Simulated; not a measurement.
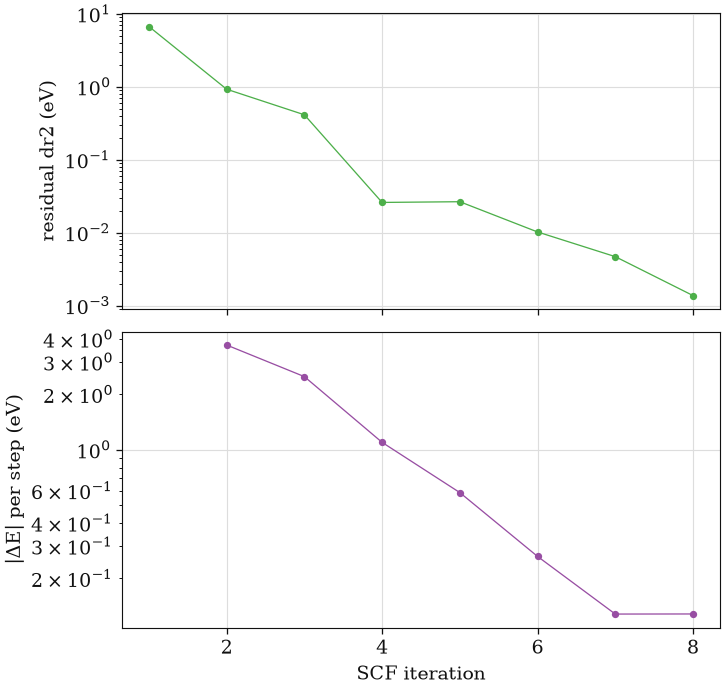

Figure. SCF iterations of a calculation: density residual dr2, step-to-step change of the Harris–Foulkes energy. GdZnSi (P-6m2, 3 atoms in the cell); the program, DFT LDA+U, scalar-relativistic, plane waves, PAW; cutoff 420 eV, 8×8×8 k-mesh, Gaussian smearing of 0.05 eV, non-collinear spins, U = 7 eV on Gd f.

It was still iterating, at step 8, when the time limit ended it. The residual is still falling at the last step (down to 1.4 × 10⁻³). The program keeps the magnetisation out of the quasi-Newton mixer until iteration 6 and then restarts the mixer with it. From the first spectrum the program read the system as a metal and chose the Kerker preconditioner. The residual starts near 7 and ends near 1.4 × 10⁻³ eV.

Time and hardware: the LDA+U single point behind this was stopped at its time limit after 2.2 min of wall time on 4 threads of Arm Neoverse V1. Shared host; development build.
